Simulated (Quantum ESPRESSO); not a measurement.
# MnPt: moments and energy under compression and expansion

MnPt (space group P4/mmm, No. 123); a = 2.828 Å and c = 3.670 Å. Three magnetic states were followed over a range of volumes, computed with LDA in Quantum ESPRESSO (a plane-wave cutoff of 544 eV and 8 × 8 × 8 k-points for the magnetic cell of 4 atoms); the cell was scaled and nothing relaxed.

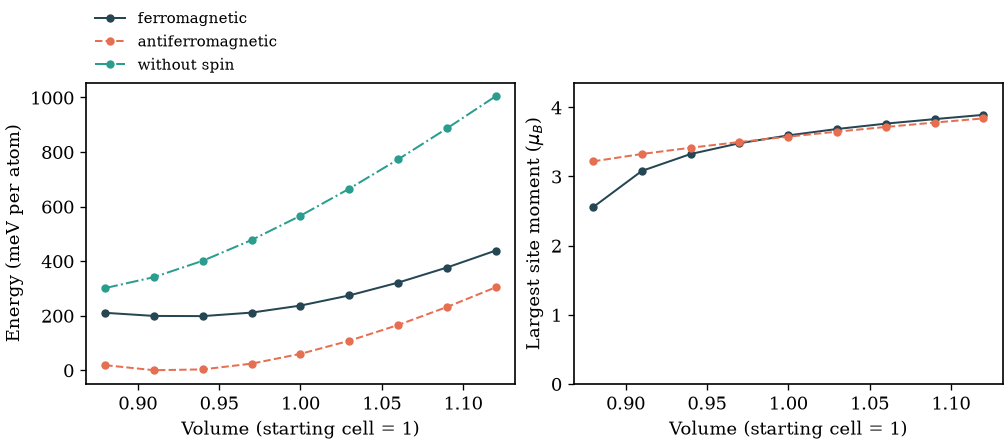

In the antiferromagnetic state all 4 magnetic neighbours at 2.83 Å are antiparallel. Of the states tried, the antiferromagnetic one is lowest at every volume. In the antiferromagnetic state the largest moment grows from 3.22 to 3.84 μB as the cell expands from 0.88 to 1.12. The measured Néel temperature is about 970 K (arXiv:2003.11569), though the pattern of that order isn't compared here.

Wall times in the study that this comes from, which may hold more runs than are used here (Quantum ESPRESSO's pw.x, SCF, MnPt, 4 atoms, k-mesh 8×8×8, cutoff 544.2 eV), all on 4 MPI ranks of Intel Xeon Platinum 8488C (Sapphire Rapids), shared host:

| level | runs | wall time |
| --- | --- | --- |
| LDA, spin-polarised | 18 | 36 to 48 s each |
| LDA | 9 | 17 to 22 s each |

[This study's Quantum ESPRESSO runs used version 7.5.]
